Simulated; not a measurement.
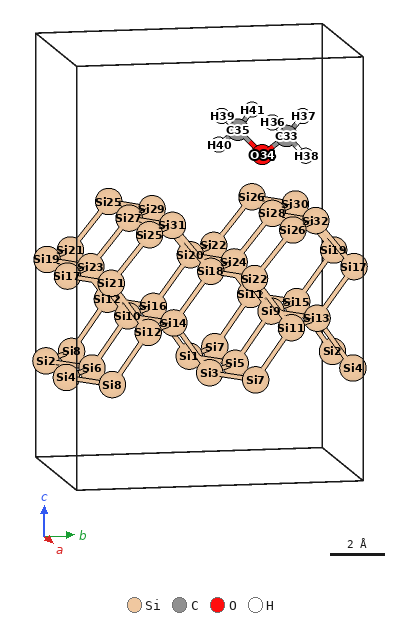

Fig. 1: The structure as given in the input (ball-and-stick view of the cell of the calculation, with the vacuum cut short, seen slightly off an axis; atoms are numbered from 1 in the order of the input). An atom can appear more than once, as a periodic image.

## Geometry relaxation of C$_{2}$H$_{6}$OSi$_{32}$ (part 1 of 3)

C$_{2}$H$_{6}$OSi$_{32}$ (slab, 41 atoms in the cell), computed with DFT PBE+D3(BJ), scalar-relativistic, plane waves, PAW, no spin polarisation.

The structure derives from an entry of the Crystallography Open Database. The input holds or restrains some coordinates. Forces given for the steps count only the free coordinates. It belongs to a series of runs on one base structure; here: 1 Me2O a cell, donor, over a bridge Si-Si site. Figures and captions count atoms from 1; the log counts them from 0 in places.

## Output
```
Engine: dft, x86_64-unknown-linux-gnu
Pseudopotentials: kind: paw
Pseudopotential: Si, paw, valence charge 4, recommended cutoff 420 eV (normal), Si.paw
Pseudopotential: C, paw, valence charge 4, recommended cutoff 420 eV (normal), C.paw
Pseudopotential: O, paw, valence charge 6, recommended cutoff 420 eV (normal), O.paw
Pseudopotential: H, paw, valence charge 1, recommended cutoff 420 eV (normal), H.paw
Functional definition: PBE
  parameter kappa = 0.804
  parameter beta = 0.06672455060314922
  exchange = pbe_x(kappa = kappa, mu = beta*pi^2/3)
  correlation = pbe_c(beta = beta)
Crystal: 41 atoms, lattice volume = 2095.050 Å³
Basis set: ecut = 420 eV, 40949 PW (Γ), exchange–correlation on 108×150×360 points (8 copies of the dense FFT grid, shifted against one another)
Bands: 115, of which v1, the nominal top of the filled ones, is band 74 counted from 1 (73 counted from 0)
Symmetry: 1 space group operations
Space group: P1 (ITA 1), of the structure as read, at distance tolerance 1.3e-4 Å
k-points: 4
Non-local potential: Si, projectors of the file, l = 0: 2, l = 1: 2, l = 2: 2
Non-local potential: C, projectors of the file, l = 0: 2, l = 1: 2, l = 2: 1
Non-local potential: O, projectors of the file, l = 0: 2, l = 1: 2, l = 2: 1
Non-local potential: H, projectors of the file, l = 0: 2, l = 1: 1
PAW form: soft (Blöchl's): semilocal exchange-correlation on the pseudo side does not see the compensation charge
PAW one-centre angular grid: Si, 110 points (default); XC on 64 Gauss nodes
PAW one-centre angular grid: C, 110 points (default); XC on 64 Gauss nodes
PAW one-centre angular grid: O, 110 points (default); XC on 64 Gauss nodes
PAW one-centre angular grid: H, 110 points (default); XC on 64 Gauss nodes
Initial density: superposition of atomic densities (neutral atoms: chi_scale 0, normalization atom), corrected by the library's trained network
Initial wavefunctions: pseudopotential atomic-orbital guess
Functional: x = pbe(κ = 0.804, μ = 0.2195149727645171), c = pbe(β = 0.06672455060314922)
SCF iter   1: F=—  HF=-21500.020890 eV  |F-HF|=—  |Δ(HF+E_count)|=         —  Δρ=3.20e-3  dr2=1.52e0  ethr=1.77e-3  p=0.343 e·Å  D=2.96e-2 V/Å  ΔV_dip=-0.75 eV  dr2_dipole=1.76e-1  V_vac-E_F(+/−)=4.05/4.80 eV  ⟨swp⟩=8.2  Hψ=2565  notcnv=0  defer=76
efield: sawtooth ramp at fractional position 0.9748 (placed from the atoms, in the widest stretch of the axis that holds none; the zero of the levels goes with the place), width 0.0400; the density the first Hamiltonian is built on has a dipole p = 0.343 e·Å; the dipole correction subtracts the counter field D = 2.96e-2 V/Å, which shifts the + side's vacuum level by -0.75 eV against the − side's; the planar-averaged density in the ramp window peaks in size at 5.1e-6 e/Å³
preconditioner: auto → LDOS  [metal: Δε(μ)=0.038 eV  Ē_g=8.002 eV  σ=0.050 eV  W_gap=0.41  n_scr=184 (ndim 8)  ℏωp=9.8 eV  f_vac=0.572  D(μ)=21.35/eV (n_scr^D=84)  β→1.0]
SCF iter   2: F=—  HF=-21499.893493 eV  |F-HF|=—  |Δ(HF+E_count)|=   1.27e-1  Δρ=1.48e-3  dr2=1.50e-1  ethr=1.03e-3  p=0.567 e·Å  D=4.90e-2 V/Å  ΔV_dip=-1.23 eV  dr2_dipole=2.42e-2  V_vac-E_F(+/−)=3.52/4.76 eV  ⟨swp⟩=2.0  Hψ=554  notcnv=0  defer=125
SCF iter   3: F=—  HF=-21499.887803 eV  |F-HF|=—  |Δ(HF+E_count)|=   5.69e-3  Δρ=6.86e-4  dr2=4.28e-2  ethr=1.01e-4  p=0.561 e·Å  D=4.85e-2 V/Å  ΔV_dip=-1.22 eV  dr2_dipole=5.00e-3  V_vac-E_F(+/−)=3.51/4.73 eV  ⟨swp⟩=2.0  Hψ=633  notcnv=0  defer=128
SCF iter   4: F=—  HF=-21499.882409 eV  |F-HF|=—  |Δ(HF+E_count)|=   5.39e-3  Δρ=2.36e-4  dr2=4.35e-3  ethr=2.89e-5  p=0.569 e·Å  D=4.92e-2 V/Å  ΔV_dip=-1.24 eV  dr2_dipole=6.40e-4  V_vac-E_F(+/−)=3.48/4.72 eV  ⟨swp⟩=2.0  Hψ=627  notcnv=0  defer=128
SCF iter   5: F=—  HF=-21499.881988 eV  |F-HF|=—  |Δ(HF+E_count)|=   4.21e-4  Δρ=7.29e-5  dr2=3.26e-4  ethr=2.94e-6  p=0.566 e·Å  D=4.89e-2 V/Å  ΔV_dip=-1.23 eV  dr2_dipole=9.31e-6  V_vac-E_F(+/−)=3.47/4.71 eV  ⟨swp⟩=2.8  Hψ=806  notcnv=0  defer=128
SCF iter   6: F=—  HF=-21499.882011 eV  |F-HF|=—  |Δ(HF+E_count)|=   2.33e-5  Δρ=3.37e-5  dr2=6.32e-5  ethr=2.21e-7  p=0.562 e·Å  D=4.86e-2 V/Å  ΔV_dip=-1.22 eV  dr2_dipole=5.62e-7  V_vac-E_F(+/−)=3.48/4.70 eV  ⟨swp⟩=2.0  Hψ=624  notcnv=0  defer=128
SCF iter   7: F=-21499.882002 eV  HF=-21499.882011 eV  |F-HF|=9.38e-6  |Δ(HF+E_count)|=   4.73e-7  Δρ=1.78e-5  dr2=1.43e-5  ethr=2.70e-8  p=0.561 e·Å  D=4.84e-2 V/Å  ΔV_dip=-1.22 eV  dr2_dipole=5.21e-8  V_vac-E_F(+/−)=3.48/4.70 eV  ⟨swp⟩=24.0  Hψ=3794  notcnv=0
WARN: dispersion: an atom stands within reach of a switch of its C6 between two reference coordination numbers of its element: through that C6 alone, e_disp changes by 0.025 eV or more while the distances to its neighbours run over a stretch of 0.05 Å that contains this geometry (sites counted from 0 in the run's list of atoms or, in a supercell that it derives, in that cell's: here a list of 41) — site 29 (Si): coordination number 3.511 (about 3.35 to 3.67 with every neighbour 0.05 Å farther or nearer), switch near 3.404 between the references 3.868 (weight 0.69) and 2.941 (weight 0.31), e_disp changing by some 0.03 eV. This is how the published method behaves, and the energy and the forces stay consistent. Where you compare this geometry's total energy with another's, compare their components.e_disp too, and, where the geometries are yours to choose, keep both on one side of the switch, which a site's coordination number tells: a relaxation that ends in reach of it can search the other side under relax.adjacent_minimum: search, except where no move that the cell, the constraints and the symmetry allow carries the atom there
SCF 1 converged in 7 iterations: F = -21499.882002 eV  dr2 = 1.43e-5
  greatest PAW one-centre occupation: 0.866 electrons in one spin orbital (limit 2), on the O atom at site 33 (counted from 0), in its partial waves of l = 0
relax step   1: F+E_penalty+E_count = -21499.88200202 eV  Δ(F+E_penalty+E_count) = +0.000e0 eV  max|allowed force component| = 1.433e0 eV/Å  Δτ_max = 0.0000 Å  (7 SCF iters, dr2 threshold 4.00e-5 eV, accepted)
Initial density: handed on by an earlier stage of this run
Initial wavefunctions: those handed on with the density
iter 1 solved again at ethr=6.43e-4 eV; its pass at ethr=3.10e-3 eV (dr2=9.51e-1 eV) is discarded
SCF iter   1: F=—  HF=-21500.712019 eV  |F-HF|=—  |Δ(HF+E_count)|=         —  Δρ=9.82e-3  dr2=9.74e-1  ethr=6.43e-4  p=0.561 e·Å  D=4.84e-2 V/Å  ΔV_dip=-1.22 eV  dr2_dipole=6.47e-3  V_vac-E_F(+/−)=3.48/4.70 eV  ⟨swp⟩=1.2  Hψ=1783  notcnv=0  defer=110
efield: sawtooth ramp at fractional position 0.9748 (handed on by an earlier solve), width 0.0400; the density the first Hamiltonian is built on has a dipole p = 0.561 e·Å; the dipole correction subtracts the counter field D = 4.84e-2 V/Å, which shifts the + side's vacuum level by -1.22 eV against the − side's; the planar-averaged density in the ramp window peaks in size at 1.5e-7 e/Å³
preconditioner: auto → LDOS  [metal: Δε(μ)=0.015 eV  Ē_g=8.006 eV  σ=0.050 eV  W_gap=0.17  n_scr=184 (ndim 8)  ℏωp=9.8 eV  f_vac=0.570  D(μ)=25.00/eV (n_scr^D=112)  β→1.0]
SCF iter   2: F=—  HF=-21500.615257 eV  |F-HF|=—  |Δ(HF+E_count)|=   9.68e-2  Δρ=4.41e-3  dr2=3.32e-1  ethr=6.43e-4  p=0.452 e·Å  D=3.91e-2 V/Å  ΔV_dip=-0.98 eV  dr2_dipole=1.48e-3  V_vac-E_F(+/−)=3.71/4.70 eV  ⟨swp⟩=3.0  Hψ=692  notcnv=0  defer=110
SCF iter   3: F=—  HF=-21500.519072 eV  |F-HF|=—  |Δ(HF+E_count)|=   9.62e-2  Δρ=1.48e-3  dr2=3.68e-2  ethr=2.24e-4  p=0.507 e·Å  D=4.38e-2 V/Å  ΔV_dip=-1.10 eV  dr2_dipole=6.29e-4  V_vac-E_F(+/−)=3.59/4.70 eV  ⟨swp⟩=2.0  Hψ=862  notcnv=0  defer=126
SCF iter   4: F=—  HF=-21500.510846 eV  |F-HF|=—  |Δ(HF+E_count)|=   8.23e-3  Δρ=2.80e-4  dr2=2.64e-3  ethr=2.49e-5  p=0.508 e·Å  D=4.39e-2 V/Å  ΔV_dip=-1.11 eV  dr2_dipole=2.35e-5  V_vac-E_F(+/−)=3.59/4.69 eV  ⟨swp⟩=2.2  Hψ=579  notcnv=0  defer=126
SCF iter   5: F=—  HF=-21500.510687 eV  |F-HF|=—  |Δ(HF+E_count)|=   1.60e-4  Δρ=8.82e-5  dr2=3.87e-4  ethr=1.78e-6  p=0.500 e·Å  D=4.32e-2 V/Å  ΔV_dip=-1.09 eV  dr2_dipole=1.15e-5  V_vac-E_F(+/−)=3.61/4.69 eV  ⟨swp⟩=2.0  Hψ=593  notcnv=0  defer=126
SCF iter   6: F=-21500.510685 eV  HF=-21500.510721 eV  |F-HF|=3.64e-5  |Δ(HF+E_count)|=   3.44e-5  Δρ=3.69e-5  dr2=6.64e-5  ethr=6.76e-8  p=0.496 e·Å  D=4.28e-2 V/Å  ΔV_dip=-1.08 eV  dr2_dipole=1.23e-6  V_vac-E_F(+/−)=3.61/4.69 eV  ⟨swp⟩=17.0  Hψ=3260  notcnv=0
SCF 2 converged in 6 iterations: F = -21500.510685 eV  dr2 = 6.64e-5
  greatest PAW one-centre occupation: 0.863 electrons in one spin orbital (limit 2), on the O atom at site 33 (counted from 0), in its partial waves of l = 0
relax step   2: F+E_penalty+E_count = -21500.51068463 eV  Δ(F+E_penalty+E_count) = -6.287e-1 eV  max|allowed force component| = 4.441e-1 eV/Å  Δτ_max = 0.1947 Å  (6 SCF iters, dr2 threshold 1.00e-4 eV, accepted)
[... from here on the SCF iterations and repeated set-up lines of each step are left out, up to the last step ...]
SCF 3 converged in 8 iterations: F = -21500.790715 eV  dr2 = 6.75e-6
relax step   3: F+E_penalty+E_count = -21500.79071531 eV  Δ(F+E_penalty+E_count) = -2.800e-1 eV  max|allowed force component| = 6.987e-1 eV/Å  Δτ_max = 0.1941 Å  (8 SCF iters, dr2 threshold 1.23e-5 eV, accepted)
SCF 4 converged in 8 iterations: F = -21501.026291 eV  dr2 = 9.10e-6
relax step   4: F+E_penalty+E_count = -21501.02629093 eV  Δ(F+E_penalty+E_count) = -2.356e-1 eV  max|allowed force component| = 6.986e-1 eV/Å  Δτ_max = 0.1948 Å  (8 SCF iters, dr2 threshold 4.69e-5 eV, accepted)
SCF 5 converged in 7 iterations: F = -21501.193395 eV  dr2 = 5.84e-5
relax step   5: F+E_penalty+E_count = -21501.19339526 eV  Δ(F+E_penalty+E_count) = -1.671e-1 eV  max|allowed force component| = 2.620e-1 eV/Å  Δτ_max = 0.1906 Å  (7 SCF iters, dr2 threshold 1.00e-4 eV, accepted)
SCF 6 converged in 10 iterations: F = -21501.369463 eV  dr2 = 7.02e-6
relax step   6: F+E_penalty+E_count = -21501.36946311 eV  Δ(F+E_penalty+E_count) = -1.761e-1 eV  max|allowed force component| = 4.581e-1 eV/Å  Δτ_max = 0.2000 Å  (10 SCF iters, dr2 threshold 9.66e-6 eV, accepted)
SCF 7 converged in 9 iterations: F = -21501.524550 eV  dr2 = 4.78e-6
relax step   7: F+E_penalty+E_count = -21501.52454984 eV  Δ(F+E_penalty+E_count) = -1.551e-1 eV  max|allowed force component| = 2.720e-1 eV/Å  Δτ_max = 0.1947 Å  (9 SCF iters, dr2 threshold 2.95e-5 eV, accepted)
SCF 8 converged in 7 iterations: F = -21501.544044 eV  dr2 = 1.38e-5
relax step   8: F+E_penalty+E_count = -21501.54404409 eV  Δ(F+E_penalty+E_count) = -1.949e-2 eV  max|allowed force component| = 4.892e-1 eV/Å  Δτ_max = 0.1945 Å  (7 SCF iters, dr2 threshold 2.61e-5 eV, accepted)
SCF 9 converged in 7 iterations: F = -21501.619254 eV  dr2 = 5.59e-5
relax step   9: F+E_penalty+E_count = -21501.61925379 eV  Δ(F+E_penalty+E_count) = -7.521e-2 eV  max|allowed force component| = 1.850e-1 eV/Å  Δτ_max = 0.2000 Å  (7 SCF iters, dr2 threshold 8.43e-5 eV, accepted)
SCF 10 converged in 9 iterations: F = -21501.673659 eV  dr2 = 3.87e-6
relax step  10: F+E_penalty+E_count = -21501.67365907 eV  Δ(F+E_penalty+E_count) = -5.441e-2 eV  max|allowed force component| = 2.130e-1 eV/Å  Δτ_max = 0.1923 Å  (9 SCF iters, dr2 threshold 4.90e-6 eV, accepted)
SCF 11 converged in 9 iterations: F = -21501.707057 eV  dr2 = 3.84e-6
relax step  11: F+E_penalty+E_count = -21501.70705655 eV  Δ(F+E_penalty+E_count) = -3.340e-2 eV  max|allowed force component| = 2.289e-1 eV/Å  Δτ_max = 0.1938 Å  (9 SCF iters, dr2 threshold 6.49e-6 eV, accepted)
SCF 12 converged in 7 iterations: F = -21501.722079 eV  dr2 = 1.51e-5
relax step  12: F+E_penalty+E_count = -21501.72207948 eV  Δ(F+E_penalty+E_count) = -1.502e-2 eV  max|allowed force component| = 1.634e-1 eV/Å  Δτ_max = 0.1177 Å  (7 SCF iters, dr2 threshold 5.24e-5 eV, accepted)
SCF 13 converged in 8 iterations: F = -21501.733329 eV  dr2 = 3.43e-6
relax step  13: F+E_penalty+E_count = -21501.73332921 eV  Δ(F+E_penalty+E_count) = -1.125e-2 eV  max|allowed force component| = 1.397e-1 eV/Å  Δτ_max = 0.1493 Å  (8 SCF iters, dr2 threshold 1.36e-5 eV, accepted)
SCF 14 converged in 8 iterations: F = -21501.742898 eV  dr2 = 1.94e-6
relax step  14: F+E_penalty+E_count = -21501.74289828 eV  Δ(F+E_penalty+E_count) = -9.569e-3 eV  max|allowed force component| = 1.945e-1 eV/Å  Δτ_max = 0.1950 Å  (8 SCF iters, dr2 threshold 9.94e-6 eV, accepted)
SCF 15 converged in 7 iterations: F = -21501.750969 eV  dr2 = 1.32e-5
relax step  15: F+E_penalty+E_count = -21501.75096853 eV  Δ(F+E_penalty+E_count) = -8.070e-3 eV  max|allowed force component| = 3.154e-1 eV/Å  Δτ_max = 0.1880 Å  (7 SCF iters, dr2 threshold 2.77e-5 eV, accepted)
SCF 16 converged in 6 iterations: F = -21501.764221 eV  dr2 = 4.58e-5
relax step  16: F+E_penalty+E_count = -21501.76422087 eV  Δ(F+E_penalty+E_count) = -1.325e-2 eV  max|allowed force component| = 2.281e-1 eV/Å  Δτ_max = 0.1162 Å  (6 SCF iters, dr2 threshold 9.95e-5 eV, accepted)
SCF 17 converged in 8 iterations: F = -21501.784907 eV  dr2 = 3.41e-6
relax step  17: F+E_penalty+E_count = -21501.78490658 eV  Δ(F+E_penalty+E_count) = -2.069e-2 eV  max|allowed force component| = 1.753e-1 eV/Å  Δτ_max = 0.1983 Å  (8 SCF iters, dr2 threshold 2.72e-5 eV, accepted)
SCF 18 converged in 8 iterations: F = -21501.810377 eV  dr2 = 5.06e-6
relax step  18: F+E_penalty+E_count = -21501.81037662 eV  Δ(F+E_penalty+E_count) = -2.547e-2 eV  max|allowed force component| = 1.458e-1 eV/Å  Δτ_max = 0.1951 Å  (8 SCF iters, dr2 threshold 1.61e-5 eV, accepted)
SCF 19 converged in 8 iterations: F = -21501.849133 eV  dr2 = 2.92e-6
relax step  19: F+E_penalty+E_count = -21501.84913316 eV  Δ(F+E_penalty+E_count) = -3.876e-2 eV  max|allowed force component| = 1.398e-1 eV/Å  Δτ_max = 0.1950 Å  (8 SCF iters, dr2 threshold 1.26e-5 eV, accepted)
SCF 20 converged in 8 iterations: F = -21501.891664 eV  dr2 = 6.26e-6
relax step  20: F+E_penalty+E_count = -21501.89166447 eV  Δ(F+E_penalty+E_count) = -4.253e-2 eV  max|allowed force component| = 2.686e-1 eV/Å  Δτ_max = 0.1989 Å  (8 SCF iters, dr2 threshold 1.35e-5 eV, accepted)
SCF 21 converged in 7 iterations: F = -21501.920557 eV  dr2 = 1.48e-5
relax step  21: F+E_penalty+E_count = -21501.92055712 eV  Δ(F+E_penalty+E_count) = -2.889e-2 eV  max|allowed force component| = 2.469e-1 eV/Å  Δτ_max = 0.1941 Å  (7 SCF iters, dr2 threshold 6.63e-5 eV, accepted)
SCF 22 converged in 6 iterations: F = -21501.940324 eV  dr2 = 4.49e-5
relax step  22: F+E_penalty+E_count = -21501.94032404 eV  Δ(F+E_penalty+E_count) = -1.977e-2 eV  max|allowed force component| = 8.531e-2 eV/Å  Δτ_max = 0.1917 Å  (6 SCF iters, dr2 threshold 5.15e-5 eV, accepted)
SCF 23 converged in 10 iterations: F = -21501.954491 eV  dr2 = 6.60e-8
relax step  23: F+E_penalty+E_count = -21501.95449102 eV  Δ(F+E_penalty+E_count) = -1.417e-2 eV  max|allowed force component| = 1.678e-1 eV/Å  Δτ_max = 0.1943 Å  (10 SCF iters, accepted)
SCF 24 converged in 8 iterations: F = -21501.967998 eV  dr2 = 9.65e-7
relax step  24: F+E_penalty+E_count = -21501.96799760 eV  Δ(F+E_penalty+E_count) = -1.351e-2 eV  max|allowed force component| = 1.327e-1 eV/Å  Δτ_max = 0.1979 Å  (8 SCF iters, dr2 threshold 3.36e-6 eV, accepted)
SCF 25 converged in 7 iterations: F = -21501.978966 eV  dr2 = 2.72e-6
relax step  25: F+E_penalty+E_count = -21501.97896645 eV  Δ(F+E_penalty+E_count) = -1.097e-2 eV  max|allowed force component| = 1.235e-1 eV/Å  Δτ_max = 0.1948 Å  (7 SCF iters, dr2 threshold 1.10e-5 eV, accepted)
SCF 26 converged in 8 iterations: F = -21501.991417 eV  dr2 = 1.32e-6
relax step  26: F+E_penalty+E_count = -21501.99141715 eV  Δ(F+E_penalty+E_count) = -1.245e-2 eV  max|allowed force component| = 1.516e-1 eV/Å  Δτ_max = 0.1917 Å  (8 SCF iters, dr2 threshold 9.53e-6 eV, accepted)
SCF 27 converged in 7 iterations: F = -21502.010305 eV  dr2 = 5.59e-6
relax step  27: F+E_penalty+E_count = -21502.01030522 eV  Δ(F+E_penalty+E_count) = -1.889e-2 eV  max|allowed force component| = 1.993e-1 eV/Å  Δτ_max = 0.1950 Å  (7 SCF iters, dr2 threshold 1.99e-5 eV, accepted)
SCF 28 converged in 7 iterations: F = -21502.018753 eV  dr2 = 1.84e-5
relax step  28: F+E_penalty+E_count = -21502.01875333 eV  Δ(F+E_penalty+E_count) = -8.448e-3 eV  max|allowed force component| = 3.762e-1 eV/Å  Δτ_max = 0.1949 Å  (7 SCF iters, dr2 threshold 3.97e-5 eV, accepted)
SCF 29 converged in 5 iterations: F = -21502.034905 eV  dr2 = 7.60e-5
relax step  29: F+E_penalty+E_count = -21502.03490537 eV  Δ(F+E_penalty+E_count) = -1.615e-2 eV  max|allowed force component| = 2.594e-1 eV/Å  Δτ_max = 0.1441 Å  (5 SCF iters, dr2 threshold 1.00e-4 eV, accepted)
SCF 30 converged in 6 iterations: F = -21502.048147 eV  dr2 = 2.24e-5
relax step  30: F+E_penalty+E_count = -21502.04814745 eV  Δ(F+E_penalty+E_count) = -1.324e-2 eV  max|allowed force component| = 2.556e-1 eV/Å  Δτ_max = 0.1951 Å  (6 SCF iters, dr2 threshold 3.20e-5 eV, accepted)
SCF 31 converged in 7 iterations: F = -21502.064698 eV  dr2 = 6.15e-6
relax step  31: F+E_penalty+E_count = -21502.06469838 eV  Δ(F+E_penalty+E_count) = -1.655e-2 eV  max|allowed force component| = 2.718e-1 eV/Å  Δτ_max = 0.1987 Å  (7 SCF iters, dr2 threshold 3.11e-5 eV, accepted)
SCF 32 converged in 6 iterations: F = -21502.084644 eV  dr2 = 4.61e-5
relax step  32: F+E_penalty+E_count = -21502.08464416 eV  Δ(F+E_penalty+E_count) = -1.995e-2 eV  max|allowed force component| = 3.496e-1 eV/Å  Δτ_max = 0.1950 Å  (6 SCF iters, dr2 threshold 7.17e-5 eV, accepted)
SCF 33 converged in 7 iterations: F = -21502.103986 eV  dr2 = 1.13e-5
relax step  33: F+E_penalty+E_count = -21502.10398586 eV  Δ(F+E_penalty+E_count) = -1.934e-2 eV  max|allowed force component| = 3.323e-1 eV/Å  Δτ_max = 0.1950 Å  (7 SCF iters, dr2 threshold 1.00e-4 eV, accepted)
SCF 34 converged in 7 iterations: F = -21502.121650 eV  dr2 = 2.19e-5
relax step  34: F+E_penalty+E_count = -21502.12165024 eV  Δ(F+E_penalty+E_count) = -1.766e-2 eV  max|allowed force component| = 3.822e-1 eV/Å  Δτ_max = 0.1951 Å  (7 SCF iters, dr2 threshold 9.98e-5 eV, accepted)
SCF 35 converged in 6 iterations: F = -21502.132242 eV  dr2 = 7.59e-5
relax step  35: F+E_penalty+E_count = -21502.13224243 eV  Δ(F+E_penalty+E_count) = -1.059e-2 eV  max|allowed force component| = 4.001e-1 eV/Å  Δτ_max = 0.1935 Å  (6 SCF iters, dr2 threshold 1.00e-4 eV, accepted)
SCF 36 converged in 6 iterations: F = -21502.141267 eV  dr2 = 4.45e-5
relax step  36: F+E_penalty+E_count = -21502.14126738 eV  Δ(F+E_penalty+E_count) = -9.025e-3 eV  max|allowed force component| = 3.472e-1 eV/Å  Δτ_max = 0.0755 Å  (6 SCF iters, dr2 threshold 1.00e-4 eV, accepted)
SCF 37 converged in 6 iterations: F = -21502.149097 eV  dr2 = 2.96e-5
relax step  37: F+E_penalty+E_count = -21502.14909707 eV  Δ(F+E_penalty+E_count) = -7.830e-3 eV  max|allowed force component| = 1.701e-1 eV/Å  Δτ_max = 0.0850 Å  (6 SCF iters, dr2 threshold 9.08e-5 eV, accepted)
SCF 38 converged in 8 iterations: F = -21502.151695 eV  dr2 = 2.23e-6
relax step  38: F+E_penalty+E_count = -21502.15169484 eV  Δ(F+E_penalty+E_count) = -2.598e-3 eV  max|allowed force component| = 2.391e-2 eV/Å  Δτ_max = 0.0764 Å  (8 SCF iters, dr2 threshold 6.95e-6 eV, accepted)
iter 1 solved again at ethr=1.49e-9 eV; its pass at ethr=3.10e-3 eV (dr2=2.21e-6 eV) is discarded
```

Timing: the PBE+D3(BJ) relaxation behind this (41 atoms in its input) took 22 min of wall time on 4 threads of AMD EPYC 7R13 (Zen 3), with a peak memory of 5.4 GiB. Command: `dft run input.yaml --threads 4 --pin off --max-ram 12288MiB --backend cpu --events-out ev --progress --plain --runs-dir out`. The host was shared with other jobs. The program was a development build.
